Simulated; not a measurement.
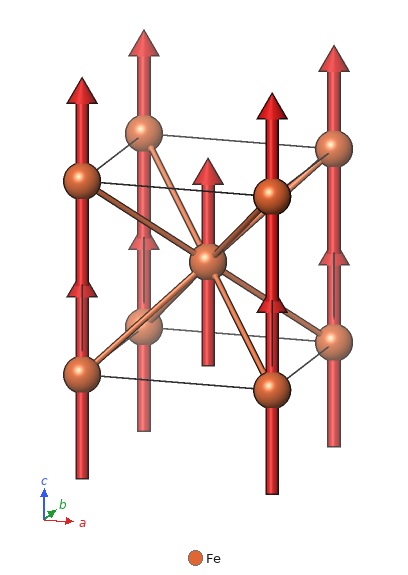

Figure: ball-and-stick view slightly off an axis. The box is the simulation cell; atoms on or close to its faces, edges and corners are drawn wherever they repeat. Arrows are the site magnetic moments above 0.25 μB; longer means larger, and red and blue are up and down (without spin-orbit coupling the axis itself is arbitrary).

This is the state reached for Fe. Run with an electronic-structure code, DFT, wPBEh (HSE06 as its authors compose it), plane waves (420 eV) with PAW, scalar-relativistic and these settings: a 6×6×6 k-point grid, Fermi-Dirac smearing of 0.1 eV, collinear spins.

**Classify the order and state the moments.**

Ferromagnetic (within this cell). Site moments: 2 Fe +2.9 μB. The net spin moment of the whole cell is 5.4 μB, including what lies between the atoms and on sites without an arrow.

It goes back to a measured structure from the Crystallography Open Database. Earlier steps of the study may have refined or changed the cell and positions. A calculation with the program used it as input.

The run behind this (2 atoms in its input) took 14 s of wall time on 4 threads (processor not recorded). The program was a development build.
